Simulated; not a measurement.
# Single-point calculation of C$_{2}$H$_{6}$InN

The run: single-point calculation of C$_{2}$H$_{6}$InN (In(CNMe)H3), multiplicity 3. Method and program: UHF, mp2/def2-SVP.

The geometry comes from this level: r2SCAN-D4/def2-SVP. Figures and captions count atoms from 1; the log counts them from 0 in places.

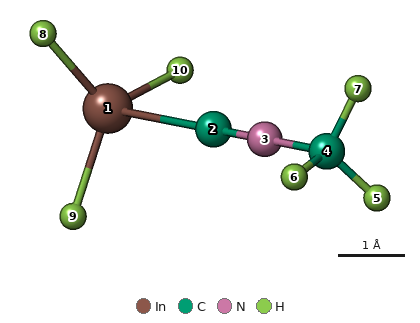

**Figure 1.** The structure (ball-and-stick view, seen at a tilt; atoms are numbered from 1 in the order of the input). Sticks mark near contacts.

The input:
```yaml
crystal:
  periodic: [false, false, false]
  atoms:
    - {symbol: In, position_ang: [0.000513, 0.005596, -2.637478]}
    - {symbol: C, position_ang: [-0.002317, 0.000178, -0.237949]}
    - {symbol: N, position_ang: [-0.000032, -0.002162, 0.930000]}
    - {symbol: C, position_ang: [-0.000313, -0.004923, 2.341319]}
    - {symbol: H, position_ang: [-1.035716, -0.015855, 2.711257]}
    - {symbol: H, position_ang: [0.508451, 0.896031, 2.713450]}
    - {symbol: H, position_ang: [0.526132, -0.897113, 2.709957]}
    - {symbol: H, position_ang: [1.726950, 0.007466, -2.839292]}
    - {symbol: H, position_ang: [-0.863065, 1.500049, -2.842161]}
    - {symbol: H, position_ang: [-0.860613, -1.489277, -2.849094]}
basis:
  gaussian: {orbitals: def2-SVP}
magnetization: {spin_polarized: true, initial_magnetization: 2}
hamiltonian: {xc: {name: HF}}
correlation: {method: mp2, electrons: all}
scf: {omitted_lower_state_checks: [starts]}
output: {forces: true}
```

Hardware: 4 threads of Arm Neoverse V2, 95 GiB of memory available, shared host.

Run as:
```bash
dft run in.yaml --threads 4 --pin off --events-out ev --progress --plain --max-ram 3916MiB
```

Log:
```
Functional definition: HF
  name "HF"
  cite "Fock, Z. Phys. 61, 126 (1930) doi:10.1007/BF01340294"
  parent pbe
  exchange = exact_x
  correlation = 0
these checks for a lower state are left out or cut short: starts
1084 factors; integrals over basis functions are off by at most 1.4e-3 eV
mean field evaluation 1: about -8771.4694 eV, gradient 2.1e1 eV
mean field evaluation 2: about -8771.4827 eV, gradient 2.1e1 eV
mean field evaluation 4: about -8774.8096 eV, gradient 4.2e0 eV
mean field evaluation 8: about -8775.1386 eV, gradient 4.2e-1 eV
mean field evaluation 16: about -8775.1584 eV, gradient 1.7e-6 eV
mean field -8775.15836310 eV, -322.4811218279 hartree, gradient 1.7e-6 eV, S^2 2.021999; 0 other end points of the search recorded, 0 dependent functions left out
reference -8775.15836310 eV, -322.4811218279 hartree; 24, 22 occupied and 74, 76 virtual orbitals, 1084 factors
second order -14.65145812 eV of doubles, -0.00000000 eV of singles
the calculation of the forces begins
Total energy: -8789.80982122 eV, -323.0195529828 hartree
Atom 0 at     0.000513     0.005596    -2.637478 Å, force    -4.363487    -0.012110     3.854723 eV/Å
Atom 1 at    -0.002317     0.000178    -0.237949 Å, force    -0.733971     0.011044    -6.188624 eV/Å
Atom 2 at    -0.000032    -0.002162     0.930000 Å, force     0.584818    -0.001868     4.967206 eV/Å
Atom 3 at    -0.000313    -0.004923     2.341319 Å, force     0.021400     0.000654    -0.950582 eV/Å
Atom 4 at    -1.035716    -0.015855     2.711257 Å, force    -0.121567    -0.001896     0.353941 eV/Å
Atom 5 at     0.508451     0.896031     2.713450 Å, force    -0.028302    -0.042001     0.081821 eV/Å
Atom 6 at     0.526132    -0.897113     2.709957 Å, force    -0.027181     0.037761     0.088596 eV/Å
Atom 7 at     1.726950     0.007466    -2.839292 Å, force     3.153957     0.005139    -1.200289 eV/Å
Atom 8 at    -0.863065     1.500049    -2.842161 Å, force     0.756910     0.214247    -0.502848 eV/Å
Atom 9 at    -0.860613    -1.489277    -2.849094 Å, force     0.757422    -0.210970    -0.503944 eV/Å
Dipole moment:     0.543372     0.001198    -0.024755 e Å
Checks for a lower state left out: starts
```

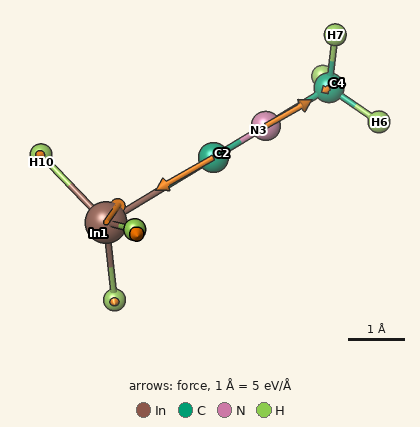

**Figure 2.** Forces on the atoms as orange arrows (ball-and-stick view, seen at a tilt; atoms are numbered from 1 in the order of the input); the smallest are left out. The largest act on C2 (6.23 eV/Å); In1 (5.82 eV/Å); N3 (5.00 eV/Å); H8 (3.37 eV/Å). The geometry is not a stationary point of this energy.

Key numbers:

```tsv
quantity	value
outcome	converged
total energy	−8789.8098 eV
mean-field energy	−8775.1584 eV
⟨S²⟩	2.022
SCF solution under orbital rotations	stable
largest force (length of the vector)	6.232 eV/Å
dipole moment	2.61 D
wall time	3.4 s (CPU time 13 s)
peak memory	0.36 GiB
```
